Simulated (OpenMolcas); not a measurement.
Multiconfigurational calculation for V²⁺

System: V²⁺, among 6 point charges of −2 e at 1.99 Å, octahedron (Oh), whose field is part of the energies.
Method: state-averaged CASSCF, active space 3 electrons in the shell 3d, basis ANO-RCC-VDZP, DKH2 scalar Hamiltonian, spin-orbit coupling by RASSI with atomic mean-field integrals (OpenMolcas).

Input file:
```
&GATEWAY
Coord
1

V 0.0 0.0 0.0
Basis=ANO-RCC-VDZP
Group=XYZ
NoMove
AngMom=0.0 0.0 0.0
AMFI
XField
3 Angstrom 0
1.990000 0.000000 0.000000 -2.000000
0.000000 1.990000 0.000000 -2.000000
0.000000 0.000000 1.990000 -2.000000
&SEWARD
&RASSCF
FileOrb=start.orb
Symmetry=1
Spin=4
nActEl=3 0 0
Inactive=3 6
Ras2=5 0
CIRoot=10 10 1
SDav=10
CIMx=300
Iter=120 100
PrWF=0.3
OrbListing=Nothing
MaxOrb=0
SupSym
1
10 4 5 6 7 8 11 12 13 14 15
0
>>> COPY $Project.JobIph JOB001
&RASSCF
FileOrb=start.orb
Symmetry=1
Spin=2
nActEl=3 0 0
Inactive=3 6
Ras2=5 0
CIRoot=40 40 1
SDav=40
CIMx=300
Iter=120 100
PrWF=0.3
OrbListing=Nothing
MaxOrb=0
SupSym
1
10 4 5 6 7 8 11 12 13 14 15
0
>>> COPY $Project.JobIph JOB002
&RASSI
NrOfJobIphs=2 10 40
1 2 3 4 5 6 7 8 9 10
1 2 3 4 5 6 7 8 9 10 11 12 13 14 15 16 17 18 19 20 21 22 23 24 25 26 27
28 29 30 31 32 33 34 35 36 37 38 39 40
IphNames
JOB001
JOB002
EJob
SpinOrbit
DIPRint=1.0
SOCoupling=1000.0
Subsets=2
Property=9
'ANGMOM' 1 'ANGMOM' 2 'ANGMOM' 3 'MLTPL  1' 1 'MLTPL  1' 2 'MLTPL  1' 3
'AMFI' 1 'AMFI' 2 'AMFI' 3
SOProperty=3
'ANGMOM' 1 'ANGMOM' 2 'ANGMOM' 3
```

The file start.orb holds starting orbitals from an earlier step. A driver script formed the levels outside the program, from RASSI's spin-orbit matrix and the active-space energies, averaged over the components of each term or state.

The program's output (extracts):
```
--- SEWARD ---
Basis set label: V.ANO-RCC...5S4P2D1F.

      Electronic valence basis set:
      ------------------
      Associated Effective Charge  23.000000 au
      Associated Actual Charge     23.000000 au
      Nuclear Model: Point charge

      Shell  nPrim  nBasis  Cartesian Spherical Contaminant
         s      21       5        X
         p      15       4        X
         d      10       2                 X
         f       6       1                 X
                  Relativistic Douglas-Kroll-Hess integrals:
                    - DKH order of Hamiltonian: 2
                    - DKH order of Properties : 0
                  Atomic mean-field integrals
--- RASSCF ---
Wave function specifications:
      -----------------------------

      Number of closed shell electrons          18
      Number of electrons in active shells       3
      Max number of holes in RAS1 space          0
      Max nr of electrons in RAS3 space          0
      Number of inactive orbitals                9
      Number of active orbitals                  5
      Number of secondary orbitals              20
      Spin quantum number                      1.5
      State symmetry                             1
Orbital specifications:
      -----------------------

      Symmetry species                           1   2
                                                ag  au
      Frozen orbitals                            0   0
      Inactive orbitals                          3   6
      Active orbitals                            5   0
      RAS1 orbitals                              0   0
      RAS2 orbitals                              5   0
      RAS3 orbitals                              0   0
      Secondary orbitals                         7  13
      Deleted orbitals                           0   0
      Number of basis functions                 15  19
      Number of CSFs                            10
      Number of root(s) required                10
      Iter CI   SX   CI       RASSCF       Energy    max ROT     max BLB   max BLB  Level Ln srch  Step   QN
          iter iter root      energy       change     param      element    value   shift minimum  type update
 Nr of preliminary CI iterations:   1
        1   1    6    0  -953.76092952    0.00E+00  -1.94E-01*   5  11 2 -1.23E-01*  0.01   0.00    SX    NO
        2   1    6    0  -953.78708620   -2.62E-02*  1.08E-01*   4  10 2  1.11E-01*  0.13   0.00    SX    NO
        3   1    6    0  -953.79357581   -6.49E-03* -7.33E-02    5  11 2 -7.59E-02*  0.02   0.00    SX    NO
        4   1    6    0  -953.79576181   -2.19E-03*  5.87E-02    5  11 2  5.92E-02*  0.09   0.00    SX    NO
        5   1    6    0  -953.79742785   -1.67E-03* -2.28E-02    5  11 2 -4.56E-02*  0.03   0.57    LS   YES
        6   1    5    0  -953.79965873   -2.23E-03* -2.16E-03    5  11 2 -4.49E-03*  0.05   1.10    QN   YES
        7   1    4    0  -953.79967817   -1.94E-05* -1.75E-05    5  11 2 -1.15E-04*  0.06   1.01    QN   YES
        8   1    3    0  -953.79967818   -7.71E-09   7.76E-06    5  11 2 -1.10E-05   0.06   1.12    QN   YES
      Convergence after  8 iterations
        9   1    3    0  -953.79967818   -1.87E-10   7.76E-06    6   9 2  3.69E-07   0.06   1.12    QN   YES
      Natural orbitals and occupation numbers for root  1
      sym 1:   1.000000   1.000000  -0.000000   1.000000   0.000000
      Natural orbitals and occupation numbers for root  2
      sym 1:   0.000090   1.000000   0.000090   0.999910   0.999910
      Natural orbitals and occupation numbers for root  3
      sym 1:   1.000000   0.001390   0.998610   0.998610   0.001390
::    RASSCF root number  1 Total energy:   -953.86814307
::    RASSCF root number  2 Total energy:   -953.82841002
::    RASSCF root number  3 Total energy:   -953.82841002
::    RASSCF root number  4 Total energy:   -953.82841002
::    RASSCF root number  5 Total energy:   -953.79857959
::    RASSCF root number  6 Total energy:   -953.79857959
::    RASSCF root number  7 Total energy:   -953.79857959
::    RASSCF root number  8 Total energy:   -953.74922330
::    RASSCF root number  9 Total energy:   -953.74922330
::    RASSCF root number 10 Total energy:   -953.74922330
--- RASSCF ---
Wave function specifications:
      -----------------------------

      Number of closed shell electrons          18
      Number of electrons in active shells       3
      Max number of holes in RAS1 space          0
      Max nr of electrons in RAS3 space          0
      Number of inactive orbitals                9
      Number of active orbitals                  5
      Number of secondary orbitals              20
      Spin quantum number                      0.5
      State symmetry                             1
Orbital specifications:
      -----------------------

      Symmetry species                           1   2
                                                ag  au
      Frozen orbitals                            0   0
      Inactive orbitals                          3   6
      Active orbitals                            5   0
      RAS1 orbitals                              0   0
      RAS2 orbitals                              5   0
      RAS3 orbitals                              0   0
      Secondary orbitals                         7  13
      Deleted orbitals                           0   0
      Number of basis functions                 15  19
      Number of CSFs                            40
      Number of root(s) required                40
      Iter CI   SX   CI       RASSCF       Energy    max ROT     max BLB   max BLB  Level Ln srch  Step   QN
          iter iter root      energy       change     param      element    value   shift minimum  type update
 Nr of preliminary CI iterations:   1
        1   1    4    0  -953.70735187    0.00E+00   3.28E-02    8  15 1 -1.08E-02*  0.04   0.00    SX    NO
        2   1    6    0  -953.70804361   -6.92E-04* -2.39E-02    4  12 2 -2.52E-02*  0.01   0.00    SX    NO
        3   1    6    0  -953.70814958   -1.06E-04*  2.33E-02    4  12 2  1.87E-02*  0.03   0.00    SX    NO
        4   1    6    0  -953.70823755   -8.80E-05* -2.08E-02    4  12 2 -1.76E-02*  0.01   0.00    SX    NO
        5   1    6    0  -953.70829831   -6.08E-05* -9.57E-03    4  12 2  1.59E-02*  0.03   0.52    LS   YES
        6   1    4    0  -953.70860262   -3.04E-04*  4.04E-04    4  12 2  5.10E-04*  0.02   1.04    QN   YES
        7   1    3    0  -953.70860305   -4.35E-07* -4.10E-06    4  12 2 -1.65E-05   0.02   1.00    QN   YES
        8   1    3    0  -953.70860305   -2.50E-10   1.07E-06    4  12 2 -2.61E-06   0.02   1.21    QN   YES
      Convergence after  8 iterations
        9   1    3    0  -953.70860305   -8.53E-12   1.07E-06    6  10 2  2.83E-08   0.02   1.21    QN   YES
      Natural orbitals and occupation numbers for root  1
      sym 1:   0.983216   1.003160   0.053125   0.945626   0.014874
      Natural orbitals and occupation numbers for root  2
      sym 1:   0.971452   1.009042   0.014874   0.951508   0.053125
      Natural orbitals and occupation numbers for root  3
      sym 1:   0.988742   0.987735   0.021866   0.940039   0.061618
::    RASSCF root number  1 Total energy:   -953.79731759
::    RASSCF root number  2 Total energy:   -953.79731759
::    RASSCF root number  3 Total energy:   -953.79346572
::    RASSCF root number  4 Total energy:   -953.79346572
::    RASSCF root number  5 Total energy:   -953.79346572
::    RASSCF root number  6 Total energy:   -953.77095285
::    RASSCF root number  7 Total energy:   -953.77095285
::    RASSCF root number  8 Total energy:   -953.77095285
::    RASSCF root number  9 Total energy:   -953.76876101
::    RASSCF root number 10 Total energy:   -953.75243889
::    RASSCF root number 11 Total energy:   -953.75243889
::    RASSCF root number 12 Total energy:   -953.75243889
::    RASSCF root number 13 Total energy:   -953.75211255
::    RASSCF root number 14 Total energy:   -953.75211255
::    RASSCF root number 15 Total energy:   -953.75211255
::    RASSCF root number 16 Total energy:   -953.74557843
::    RASSCF root number 17 Total energy:   -953.74557843
::    RASSCF root number 18 Total energy:   -953.72552495
::    RASSCF root number 19 Total energy:   -953.72552495
::    RASSCF root number 20 Total energy:   -953.72552495
::    RASSCF root number 21 Total energy:   -953.70490498
::    RASSCF root number 22 Total energy:   -953.70490498
::    RASSCF root number 23 Total energy:   -953.70490498
::    RASSCF root number 24 Total energy:   -953.70043659
::    RASSCF root number 25 Total energy:   -953.70043659
::    RASSCF root number 26 Total energy:   -953.70043659
::    RASSCF root number 27 Total energy:   -953.68570693
::    RASSCF root number 28 Total energy:   -953.67917594
::    RASSCF root number 29 Total energy:   -953.67917594
::    RASSCF root number 30 Total energy:   -953.67917594
--- RASSI ---
SPIN-FREE ENERGIES:
  (Shifted by EMIN (a.u.) =       -953.8681430702)

 SF State       Relative EMIN(au)   Rel lowest level(eV)    D:o, cm**(-1)      L_eff

     1             0.0000000000        0.0000000000              0.0000         3.0
     2             0.0397330461        1.0811912640           8720.3956         3.0
     3             0.0397330461        1.0811912640           8720.3956         3.0
     4             0.0397330461        1.0811912640           8720.3956         3.0
     5             0.0695634845        1.8929188459          15267.4201         2.8
     6             0.0695634845        1.8929188459          15267.4201         2.8
     7             0.0695634845        1.8929188459          15267.4201         2.8
    11             0.0708254843        1.9272596098          15544.3971         3.9
    12             0.0708254843        1.9272596098          15544.3971         3.9
    13             0.0746773500        2.0320742153          16389.7839         4.0
    14             0.0746773500        2.0320742153          16389.7839         4.0
    15             0.0746773500        2.0320742153          16389.7839         4.0
    16             0.0971902214        2.6446806542          21330.7880         3.5
    17             0.0971902214        2.6446806542          21330.7880         3.5
    18             0.0971902214        2.6446806542          21330.7880         3.5
    19             0.0993820637        2.7043237222          21811.8418         4.0
    20             0.1157041824        3.1484711973          25394.1328         4.4
    21             0.1157041824        3.1484711973          25394.1328         4.4
    22             0.1157041824        3.1484711973          25394.1328         4.4
    23             0.1160305171        3.1573512181          25465.7550         3.9
    24             0.1160305171        3.1573512181          25465.7550         3.9
    25             0.1160305171        3.1573512181          25465.7550         3.9
     8             0.1189197706        3.2359718092          26099.8728         1.4
     9             0.1189197706        3.2359718092          26099.8728         1.4
    10             0.1189197706        3.2359718092          26099.8728         1.4
    26             0.1225646402        3.3351537645          26899.8292         3.8
    27             0.1225646402        3.3351537645          26899.8292         3.8
    28             0.1426181153        3.8808366212          31301.0583         3.5
    29             0.1426181153        3.8808366212          31301.0583         3.5
    30             0.1426181153        3.8808366212          31301.0583         3.5
    31             0.1632380887        4.4419346829          35826.6194         4.7
    32             0.1632380887        4.4419346829          35826.6194         4.7
    33             0.1632380887        4.4419346829          35826.6194         4.7
    34             0.1677064780        4.5635257492          36807.3174         3.1
    35             0.1677064780        4.5635257492          36807.3174         3.1
    36             0.1677064780        4.5635257492          36807.3174         3.1
    37             0.1824361387        4.9643402366          40040.1043         3.0
    38             0.1889671295        5.1420575490          41473.4911         3.2
    39             0.1889671295        5.1420575490          41473.4911         3.2
    40             0.1889671295        5.1420575490          41473.4911         3.2
Eigenvalues of complex Hamiltonian:
   -----------------------------------
  (Shifted by EMIN (a.u.) =       -953.8681430702)

 SO State       Relative EMIN(au)   Rel lowest level(eV)    D:o, cm**(-1)     J-value

     1            -0.0000407093        0.0000000000              0.0000         2.8
     2            -0.0000407093        0.0000000000              0.0000         2.8
     3            -0.0000407093        0.0000000000              0.0000         2.7
     4            -0.0000407093        0.0000000000              0.0000         2.6
     5             0.0394202670        1.0737878660           8660.6832         2.5
     6             0.0394202670        1.0737878660           8660.6832         2.5
     7             0.0395999797        1.0786780996           8700.1256         2.6
     8             0.0395999797        1.0786780996           8700.1256         2.7
     9             0.0395999797        1.0786780996           8700.1256         2.7
    10             0.0395999797        1.0786780996           8700.1256         2.7
    11             0.0398438999        1.0853155043           8753.6599         2.6
    12             0.0398438999        1.0853155043           8753.6599         2.7
    13             0.0398438999        1.0853155043           8753.6599         3.1
    14             0.0398438999        1.0853155043           8753.6599         3.0
    15             0.0398932495        1.0866583753           8764.4909         2.9
    16             0.0398932495        1.0866583753           8764.4909         2.9
    17             0.0690780831        1.8808181561          15169.8215         2.2
    18             0.0690780831        1.8808181561          15169.8215         2.2
    19             0.0691034334        1.8815079734          15175.3852         2.2
    20             0.0691034334        1.8815079734          15175.3852         2.2
    21             0.0691034334        1.8815079734          15175.3852         2.3
    22             0.0691034334        1.8815079734          15175.3852         2.3
    23             0.0697354156        1.8987050835          15314.0893         2.8
    24             0.0697354156        1.8987050835          15314.0893         2.5
    25             0.0697354156        1.8987050835          15314.0893         2.9
    26             0.0697354156        1.8987050835          15314.0893         3.2
    27             0.0702405502        1.9124504961          15424.9535         3.2
    28             0.0702405502        1.9124504961          15424.9535         3.2
    29             0.0708181620        1.9281681161          15551.7247         3.1
    30             0.0708181620        1.9281681161          15551.7247         3.1
    31             0.0708181620        1.9281681161          15551.7247         3.2
    32             0.0708181620        1.9281681161          15551.7247         3.2
    33             0.0746768624        2.0331687028          16398.6115         3.4
    34             0.0746768624        2.0331687028          16398.6115         3.4
    35             0.0746768624        2.0331687028          16398.6115         3.3
    36             0.0746768624        2.0331687028          16398.6115         3.3
    37             0.0749562526        2.0407712968          16459.9306         3.0
    38             0.0749562526        2.0407712968          16459.9306         3.0
    39             0.0970629661        2.6423256177          21311.7934         2.8
    40             0.0970629661        2.6423256177          21311.7934         2.8
    41             0.0970629661        2.6423256177          21311.7934         2.8
Weights of the five most important spin-orbit-free states for each spin-orbit state.

 SO State  Total energy (au)           Spin-free states, spin, and weights
 -------------------------------------------------------------------------------------------------------
    1        -0.000041       1 1.5  0.9992    4 1.5  0.0004    3 1.5  0.0002    2 1.5  0.0002   18 0.5  0.0000
    2        -0.000041       1 1.5  0.9992    3 1.5  0.0003    4 1.5  0.0002    2 1.5  0.0002   17 0.5  0.0000
    3        -0.000041       1 1.5  0.9992    2 1.5  0.0003    4 1.5  0.0002    3 1.5  0.0002   18 0.5  0.0001
    4        -0.000041       1 1.5  0.9992    2 1.5  0.0003    3 1.5  0.0003    4 1.5  0.0001   16 0.5  0.0001
    5         0.039420       3 1.5  0.3332    4 1.5  0.3332    2 1.5  0.3332    7 1.5  0.0001    6 1.5  0.0001
    6         0.039420       4 1.5  0.3332    3 1.5  0.3332    2 1.5  0.3332    6 1.5  0.0001    7 1.5  0.0001
    7         0.039600       4 1.5  0.4999    2 1.5  0.3921    3 1.5  0.1062    1 1.5  0.0007    6 1.5  0.0002
    8         0.039600       4 1.5  0.5383    2 1.5  0.3287    3 1.5  0.1313    1 1.5  0.0007    6 1.5  0.0002
    9         0.039600       3 1.5  0.5593    2 1.5  0.2734    4 1.5  0.1656    1 1.5  0.0007    7 1.5  0.0002
   10         0.039600       3 1.5  0.5342    2 1.5  0.3368    4 1.5  0.1273    1 1.5  0.0007    7 1.5  0.0002
   11         0.039844       3 1.5  0.4499    4 1.5  0.4496    2 1.5  0.0985    5 1.5  0.0006   12 0.5  0.0005
   12         0.039844       3 1.5  0.5549    4 1.5  0.2831    2 1.5  0.1600   11 0.5  0.0006    5 1.5  0.0005
```

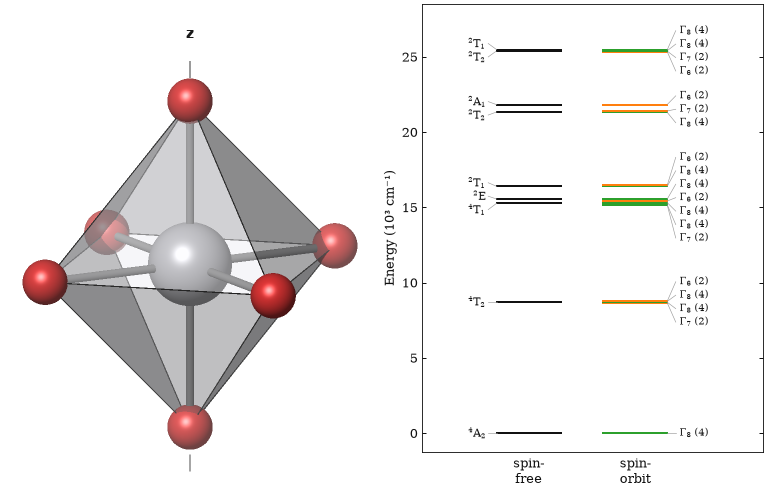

Fig. 1: V²⁺ (3d³) among 6 point charges of −2 e at 1.99 Å, arranged as: octahedron (Oh), with its levels. Labels give the representation in O, Td, D4 or D3 as the site allows (double group for half-integer spin) where it could be assigned and, in brackets, the degeneracy; spin-free states, where drawn, share the zero of the spin-orbit levels. The ground level is Γ₈, 4-fold degenerate, 100 % from states of spin multiplicity 4. The next level lies at 8,660 cm⁻¹ (Γ₇). The lowest spin-free state is ⁴A₂, from the free-ion F term; of the same spin there follow at 8,720 cm⁻¹ (⁴T₂) and 15,300 cm⁻¹ (⁴T₁) above it.

Results in brief:

| quantity | value |
| --- | --- |
| outcome | converged |
| energy of the lowest spin-free term | −953.86814 hartree |
| energy of the lowest spin-orbit level | −953.86818 hartree |
| largest spread among components of a term | 0.0 cm⁻¹ |
| hardware | 1 CPU thread, shared host |
| wall time | 7.9 s |

Remarks:

Without dynamic correlation the splittings between terms come out too large, often by 20 to 50 %. Caveats: point charges lack covalency, field too small at true ligand charges.
